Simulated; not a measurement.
# Si8HO17: geometry relaxation (part 3 of 3)

Continued. System: Si8HO17 (slab, 26 atoms in the cell). Method: DFT PBE-D3(BJ), scalar-relativistic, plane waves, PAW, PAW set soft_1, spin-polarised; cutoff 420 eV, 2×2×1 k-mesh, Fermi–Dirac smearing of 0.02 eV, collinear spins. The structure derives from an entry of the Crystallography Open Database. The input holds or restrains some coordinates. It belongs to a series of runs on one base structure; here: start relaxed.

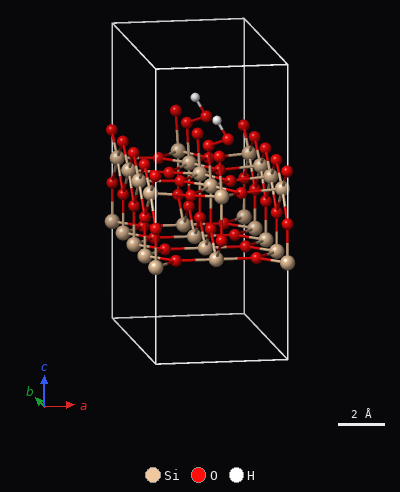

The geometry at step 8 of the log (ball-and-stick view of the 1 × 2 repeat of the cell, with the vacuum cut short, seen slightly off an axis).

## Trajectory as extended XYZ, continued
```
26
Lattice="5.8926 0.0000 0.0000 0.0000 5.3290 0.0000 0.0000 0.0000 16.7500" Properties=species:S:1:pos:R:3:forces:R:3 step=3 energy=-14756.76436
Si    0.0000    0.0000    1.0000   -0.0157  -0.0284   6.4921
Si    2.9463    1.3322    1.0000    0.0044  -0.0226  -0.2464
O    -0.0023   -0.0051    2.7652    0.0119  -0.0110  -1.5125
O     1.1426    1.3322    1.0000   -1.6428  -0.0006  -2.6920
O     2.9476   -0.0019    2.1232   -0.0168  -0.0575  -0.9906
O     4.7500    1.3322    1.0000    1.6466  -0.0014  -2.7084
Si    2.9424    0.0065    3.9966    0.2046   0.1419   1.2786
Si   -0.0012    1.3328    4.0290    0.0228  -0.0217   2.2838
O     2.9125    0.0216    5.7920   -0.2390   0.0965   0.1667
O     4.0775    1.3336    3.9252   -0.1376   0.0202  -0.3840
O     5.8941    0.0047    5.1036   -0.0234   0.0186  -1.0105
O     1.8119    1.3343    3.9197    0.0620   0.0263  -0.5315
Si    0.0000    2.6645    1.0000   -0.0159   0.0277   6.4815
Si    2.9463    3.9968    1.0000    0.0155   0.0246  -0.2904
O    -0.0024    2.6691    2.7643    0.0117   0.0190  -1.5054
O     1.1426    3.9968    1.0000   -1.6157   0.0001  -2.7331
O     2.9478    2.6665    2.1214   -0.0179   0.0560  -0.9743
O     4.7500    3.9968    1.0000    1.6261   0.0012  -2.7558
Si    2.9422    2.6570    3.9912    0.2281  -0.0966   1.0787
Si   -0.0023    3.9955    4.0433   -0.1763   0.0193   2.3784
O     2.9057    2.6407    5.8095   -0.4593  -0.1196   0.3114
O     4.0648    3.9946    3.9701   -0.0204  -0.0241  -0.4989
O     5.8936    2.6588    5.1042   -0.0318  -0.0168  -0.9934
O     1.8204    3.9943    3.9601    0.1856   0.0005  -0.1005
O     3.2415    1.3865    6.4400   -1.8101  -0.7453   2.1465
H     2.4603    1.2536    7.2262    2.2034   0.6935  -2.6910
26
Lattice="5.8926 0.0000 0.0000 0.0000 5.3290 0.0000 0.0000 0.0000 16.7500" Properties=species:S:1:pos:R:3:forces:R:3 step=4 energy=-14757.25393
Si    0.0000    0.0000    1.0000   -0.0202  -0.0367   6.5684
Si    2.9463    1.3322    1.0000    0.0018  -0.0346  -0.5573
O    -0.0039   -0.0056    2.7347    0.0175   0.0076   0.1693
O     1.1426    1.3322    1.0000   -1.6648   0.0007  -2.8918
O     2.9484   -0.0043    2.1010   -0.0234   0.0017  -0.0280
O     4.7500    1.3322    1.0000    1.6683   0.0003  -2.9176
Si    2.9434    0.0067    4.0557    0.0910   0.0646   0.3830
Si   -0.0043    1.3322    4.0809    0.1093  -0.0239   0.2483
O     2.8817    0.0138    5.8471   -0.1651   0.1573   0.0552
O     4.0714    1.3336    3.9574   -0.0539  -0.0164  -0.1692
O     5.8870    0.0058    5.1116   -0.0066   0.0281  -0.3527
O     1.8149    1.3343    3.9424   -0.0318   0.0065  -0.3292
Si    0.0000    2.6645    1.0000   -0.0201   0.0361   6.5552
Si    2.9463    3.9968    1.0000    0.0220   0.0341  -0.6446
O    -0.0040    2.6694    2.7344    0.0200  -0.0010   0.1769
O     1.1426    3.9968    1.0000   -1.6395  -0.0024  -2.9435
O     2.9486    2.6687    2.0990   -0.0255  -0.0042   0.0113
O     4.7500    3.9968    1.0000    1.6550  -0.0014  -2.9848
Si    2.9439    2.6551    4.0456    0.1051  -0.0136   0.2964
Si   -0.0091    3.9952    4.1015   -0.0906   0.0169   0.3314
O     2.8753    2.6346    5.8691   -0.3256  -0.0971   0.0165
O     4.0609    3.9929    4.0033    0.1093   0.0051  -0.3729
O     5.8859    2.6568    5.1135   -0.0044  -0.0253  -0.3405
O     1.8275    3.9935    4.0062   -0.0550  -0.0052  -0.0477
O     3.2439    1.3755    6.4842   -1.0925  -0.4591   1.3076
H     2.4899    1.2832    7.2065    1.4196   0.3619  -1.5397
26
Lattice="5.8926 0.0000 0.0000 0.0000 5.3290 0.0000 0.0000 0.0000 16.7500" Properties=species:S:1:pos:R:3:forces:R:3 step=6 energy=-14757.38198
Si    0.0000    0.0000    1.0000   -0.0066  -0.0419   6.5532
Si    2.9463    1.3322    1.0000   -0.0178  -0.0289  -0.6395
O    -0.0016   -0.0056    2.7341    0.0075  -0.0073   0.0716
O     1.1426    1.3322    1.0000   -1.6823   0.0042  -2.9082
O     2.9462   -0.0056    2.0947   -0.0083   0.0060   0.0103
O     4.7500    1.3322    1.0000    1.6682   0.0034  -2.9026
Si    2.9442    0.0080    4.0565    0.0455  -0.0120  -0.0190
Si    0.0004    1.3315    4.0731    0.0857  -0.0037  -0.2495
O     2.8568    0.0238    5.8427   -0.0749   0.1411   0.0762
O     4.0697    1.3323    3.9382   -0.0374  -0.0109   0.0615
O     5.8824    0.0084    5.0913   -0.0069  -0.0030   0.1545
O     1.8144    1.3339    3.9070   -0.0273  -0.0238  -0.0271
Si    0.0000    2.6645    1.0000   -0.0065   0.0417   6.5347
Si    2.9463    3.9968    1.0000    0.0207   0.0287  -0.7594
O    -0.0018    2.6696    2.7342    0.0072   0.0083   0.0752
O     1.1426    3.9968    1.0000   -1.6546  -0.0050  -2.9570
O     2.9465    2.6701    2.0952   -0.0091  -0.0093   0.0435
O     4.7500    3.9968    1.0000    1.6653  -0.0036  -2.9810
Si    2.9453    2.6547    4.0387    0.0682   0.0215  -0.0647
Si   -0.0148    3.9954    4.1025   -0.0521   0.0006  -0.2086
O     2.8460    2.6163    5.8506   -0.1529   0.0312   0.0143
O     4.0630    3.9939    3.9737    0.0388   0.0071  -0.0867
O     5.8810    2.6538    5.0932   -0.0105   0.0050   0.1489
O     1.8277    3.9936    4.0067   -0.0035   0.0080   0.1004
O     3.3135    1.3703    6.4398   -0.0098  -0.1843  -0.0765
H     2.6330    1.3229    7.1564    0.1533   0.0269   0.0355
26
Lattice="5.8926 0.0000 0.0000 0.0000 5.3290 0.0000 0.0000 0.0000 16.7500" Properties=species:S:1:pos:R:3:forces:R:3 step=8 energy=-14757.43120
Si    0.0000    0.0000    1.0000    0.0101  -0.0507   6.5650
Si    2.9463    1.3322    1.0000   -0.0377  -0.0071  -0.6013
O     0.0010   -0.0065    2.7364    0.0193  -0.0053   0.0414
O     1.1426    1.3322    1.0000   -1.7059   0.0072  -2.9093
O     2.9442   -0.0069    2.0922   -0.0022   0.0174   0.0086
O     4.7500    1.3322    1.0000    1.6758   0.0070  -2.8695
Si    2.9472    0.0082    4.0652   -0.0092  -0.0267  -0.0824
Si    0.0082    1.3314    4.0685    0.0429  -0.0080  -0.0509
O     2.8505    0.0485    5.8566    0.1536   0.3054   0.1580
O     4.0710    1.3317    3.9369   -0.0545  -0.0014  -0.0109
O     5.8756    0.0097    5.0982    0.0286  -0.0126  -0.0301
O     1.8145    1.3324    3.8955   -0.0008  -0.0049   0.0505
Si    0.0000    2.6645    1.0000    0.0104   0.0511   6.5377
Si    2.9463    3.9968    1.0000    0.0181   0.0061  -0.7554
O     0.0010    2.6710    2.7364    0.0191   0.0007   0.0428
O     1.1426    3.9968    1.0000   -1.6705  -0.0065  -2.9653
O     2.9443    2.6715    2.0970   -0.0023  -0.0157   0.0137
O     4.7500    3.9968    1.0000    1.6776  -0.0060  -2.9671
Si    2.9492    2.6567    4.0401   -0.0220  -0.0078  -0.0610
Si   -0.0202    3.9958    4.1046    0.0007   0.0126  -0.0920
O     2.8396    2.5961    5.8540    0.1565  -0.1978   0.1143
O     4.0659    3.9959    3.9599    0.0146   0.0042   0.0035
O     5.8741    2.6531    5.0984    0.0329   0.0131  -0.0213
O     1.8315    3.9952    4.0332   -0.0465   0.0066   0.0321
O     3.4789    1.3624    6.3543   -0.7465  -0.0545   0.3077
H     2.9813    1.3436    7.2239    0.4381  -0.0265  -0.4586
26
Lattice="5.8926 0.0000 0.0000 0.0000 5.3290 0.0000 0.0000 0.0000 16.7500" Properties=species:S:1:pos:R:3:forces:R:3 step=10 energy=-14757.45087
Si    0.0000    0.0000    1.0000    0.0155  -0.0488   6.5450
Si    2.9463    1.3322    1.0000   -0.0406   0.0042  -0.6042
O     0.0025   -0.0064    2.7370   -0.0024  -0.0118  -0.0205
O     1.1426    1.3322    1.0000   -1.7073  -0.0031  -2.9170
O     2.9433   -0.0065    2.0921   -0.0027   0.0009   0.0032
O     4.7500    1.3322    1.0000    1.6731  -0.0030  -2.8665
Si    2.9446    0.0082    4.0619    0.0178  -0.0178  -0.0200
Si    0.0091    1.3305    4.0652   -0.0034   0.0332   0.0084
O     2.8483    0.0657    5.8618    0.0224   0.0649   0.0824
O     4.0677    1.3316    3.9332    0.0139  -0.0060  -0.0003
O     5.8769    0.0101    5.0957   -0.0077  -0.0154  -0.0229
O     1.8132    1.3323    3.8971   -0.0177  -0.0099  -0.0073
Si    0.0000    2.6645    1.0000    0.0157   0.0483   6.5225
Si    2.9463    3.9968    1.0000    0.0117  -0.0052  -0.7534
O     0.0025    2.6706    2.7346   -0.0034   0.0107   0.0100
O     1.1426    3.9968    1.0000   -1.6725   0.0025  -2.9723
O     2.9433    2.6712    2.0974   -0.0016   0.0013  -0.0094
O     4.7500    3.9968    1.0000    1.6733   0.0027  -2.9598
Si    2.9461    2.6565    4.0394    0.0061  -0.0006   0.0265
Si   -0.0200    3.9975    4.0999   -0.0041  -0.0277  -0.0164
O     2.8415    2.5887    5.8587   -0.0085   0.0189   0.0399
O     4.0642    3.9963    3.9602   -0.0136   0.0150   0.0188
O     5.8760    2.6536    5.0917   -0.0066   0.0124   0.0263
O     1.8291    3.9958    4.0340    0.0241   0.0144   0.0130
O     3.4672    1.3560    6.3489   -0.0422  -0.0769  -0.1143
H     3.0303    1.3397    7.2340    0.0605  -0.0032  -0.0116
26
Lattice="5.8926 0.0000 0.0000 0.0000 5.3290 0.0000 0.0000 0.0000 16.7500" Properties=species:S:1:pos:R:3:forces:R:3 step=11 energy=-14757.45764
Si    0.0000    0.0000    1.0000    0.0226  -0.0526   6.5391
Si    2.9463    1.3322    1.0000   -0.0450   0.0082  -0.5916
O     0.0039   -0.0071    2.7364   -0.0040  -0.0027  -0.0065
O     1.1426    1.3322    1.0000   -1.7120   0.0005  -2.9187
O     2.9424   -0.0068    2.0922    0.0009   0.0014   0.0043
O     4.7500    1.3322    1.0000    1.6739   0.0001  -2.8567
Si    2.9457    0.0078    4.0629   -0.0044  -0.0208  -0.0251
Si    0.0104    1.3312    4.0651   -0.0086   0.0302   0.0136
O     2.8564    0.0743    5.8685    0.0069   0.0300  -0.0136
O     4.0685    1.3313    3.9299    0.0057   0.0017  -0.0155
O     5.8765    0.0098    5.0947   -0.0052   0.0104  -0.0041
O     1.8130    1.3319    3.8987    0.0144  -0.0060   0.0011
Si    0.0000    2.6645    1.0000    0.0225   0.0522   6.5178
Si    2.9463    3.9968    1.0000    0.0066  -0.0073  -0.7483
O     0.0037    2.6715    2.7349   -0.0040   0.0019   0.0163
O     1.1426    3.9968    1.0000   -1.6744  -0.0005  -2.9821
O     2.9423    2.6716    2.0977    0.0015  -0.0013  -0.0082
O     4.7500    3.9968    1.0000    1.6705   0.0000  -2.9566
Si    2.9467    2.6570    4.0419   -0.0116   0.0101   0.0411
Si   -0.0197    3.9976    4.0996    0.0042  -0.0293  -0.0241
O     2.8517    2.5841    5.8634   -0.0159   0.0223  -0.0280
O     4.0643    3.9971    3.9611    0.0138   0.0024   0.0042
O     5.8761    2.6545    5.0926   -0.0064  -0.0107   0.0075
O     1.8308    3.9966    4.0405   -0.0040   0.0023  -0.0120
O     3.5019    1.3497    6.3204   -0.0091  -0.0555   0.0744
H     3.1269    1.3371    7.2338    0.0610   0.0128  -0.0285
26
Lattice="5.8926 0.0000 0.0000 0.0000 5.3290 0.0000 0.0000 0.0000 16.7500" Properties=species:S:1:pos:R:3:forces:R:3 step=13 energy=-14757.46001
Si    0.0000    0.0000    1.0000    0.0368  -0.0545   6.5328
Si    2.9463    1.3322    1.0000   -0.0477   0.0123  -0.5844
O     0.0075   -0.0075    2.7358    0.0029  -0.0012   0.0042
O     1.1426    1.3322    1.0000   -1.7113   0.0042  -2.9247
O     2.9425   -0.0071    2.0924   -0.0010   0.0012   0.0089
O     4.7500    1.3322    1.0000    1.6809   0.0040  -2.8438
Si    2.9507    0.0073    4.0613   -0.0002   0.0006  -0.0288
Si    0.0146    1.3321    4.0653   -0.0090  -0.0018  -0.0002
O     2.8737    0.0822    5.8720    0.0038   0.0129   0.0029
O     4.0731    1.3315    3.9234    0.0019   0.0010  -0.0158
O     5.8797    0.0099    5.0938    0.0002   0.0011  -0.0014
O     1.8174    1.3317    3.9018    0.0076  -0.0008   0.0029
Si    0.0000    2.6645    1.0000    0.0367   0.0541   6.5154
Si    2.9463    3.9968    1.0000    0.0018  -0.0113  -0.7497
O     0.0074    2.6719    2.7357    0.0035   0.0018   0.0063
O     1.1426    3.9968    1.0000   -1.6731  -0.0043  -2.9946
O     2.9424    2.6719    2.0973   -0.0009  -0.0019  -0.0113
O     4.7500    3.9968    1.0000    1.6751  -0.0041  -2.9473
Si    2.9511    2.6572    4.0455   -0.0027  -0.0019   0.0327
Si   -0.0155    3.9970    4.0984   -0.0027   0.0004  -0.0113
O     2.8707    2.5810    5.8667   -0.0054   0.0043  -0.0010
O     4.0688    3.9972    3.9600    0.0102  -0.0001  -0.0059
O     5.8795    2.6547    5.0932    0.0000  -0.0013   0.0038
O     1.8355    3.9969    4.0449   -0.0064   0.0003  -0.0044
O     3.5414    1.3432    6.3012    0.0063  -0.0248  -0.0006
H     3.2245    1.3371    7.2347   -0.0072   0.0098   0.0153
```

This output came from the following input.

## The input
```yaml
crystal:
  lattice:
    - [5.892604, 0.0, 0.0]
    - [0.0, 5.329, 0.0]
    - [0.0, 0.0, 16.750028]
  atoms:
    - { symbol: Si, position: [0.0, 0.0, 0.0597014] }
    - { symbol: Si, position: [0.5, 0.25, 0.0597014] }
    - { symbol: O, position: [0.0, 0.0, 0.1673863] }
    - { symbol: O, position: [0.1939, 0.25, 0.0597014] }
    - { symbol: O, position: [0.5, 0.0, 0.1279148] }
    - { symbol: O, position: [0.8061, 0.25, 0.0597014] }
    - { symbol: Si, position: [0.5, 0.0, 0.2355997] }
    - { symbol: Si, position: [0.0, 0.25, 0.2355997] }
    - { symbol: O, position: [0.5, 0.0, 0.3432847] }
    - { symbol: O, position: [0.6939, 0.25, 0.2355997] }
    - { symbol: O, position: [1.0, 0.0, 0.3038131] }
    - { symbol: O, position: [0.3061, 0.25, 0.2355997] }
    - { symbol: Si, position: [0.0, 0.5, 0.0597014] }
    - { symbol: Si, position: [0.5, 0.75, 0.0597014] }
    - { symbol: O, position: [0.0, 0.5, 0.1673863] }
    - { symbol: O, position: [0.1939, 0.75, 0.0597014] }
    - { symbol: O, position: [0.5, 0.5, 0.1279148] }
    - { symbol: O, position: [0.8061, 0.75, 0.0597014] }
    - { symbol: Si, position: [0.5, 0.5, 0.2355997] }
    - { symbol: Si, position: [0.0, 0.75, 0.2355997] }
    - { symbol: O, position: [0.5, 0.5, 0.3432847] }
    - { symbol: O, position: [0.6939, 0.75, 0.2355997] }
    - { symbol: O, position: [1.0, 0.5, 0.3038131] }
    - { symbol: O, position: [0.3061, 0.75, 0.2355997] }
    - { symbol: O, position: [0.5005565, 0.2669421, 0.3749264], spin: 1.0 }
    - { symbol: H, position: [0.4688539, 0.222893, 0.4304487] }
magnetization:
  spin_polarized: true
basis:
  ecutwfc: 420.0
kpoints:
  mp_grid: { grid: [2, 2, 1] }
hamiltonian:
  xc: pbe
  dispersion: d3bj
  pseudopotentials: { kind: paw, paw: { folder: soft_1 } }
scf:
  occupations: { method: fermi_dirac, width: 0.02 }
  lower_state_search: "off"
relax:
  f_tol: 0.08
  max_steps: 25
  adjacent_minimum: "off"
  constraints: [{ sites: [0, 1, 3, 5, 12, 13, 15, 17] }]
```

Launch command:
```bash
dft run input.yaml --threads 2 --pin off --max-ram 5120MiB --backend cpu --events-out ev --progress --plain --runs-dir out
```

## Results in brief

```json
{"quantity": "outcome", "value": "converged under the restraints of the input"}
{"quantity": "electrons treated", "value": "135"}
{"quantity": "free energy", "value": "−14757.4600 eV"}
{"quantity": "Fermi energy", "value": "1.617 eV"}
{"quantity": "net moment of the cell", "value": "0.00 μB"}
{"quantity": "integrated absolute moment", "value": "0.00 μB"}
{"quantity": "final volume", "value": "525.98 Å³"}
{"quantity": "largest force (length of the vector) at the end, held atoms and coordinates included", "value": "6.533 eV/Å"}
{"quantity": "hardware", "value": "2 threads of Arm Neoverse V2, 24 GiB of memory available, shared host"}
{"quantity": "wall time", "value": "2.9 min (CPU time 5.7 min)"}
{"quantity": "peak memory", "value": "1 GiB"}
```

Warnings of the run: starting moments were lost or changed. The k-point mesh may be coarse for a cell of this size, so the results may not be converged.
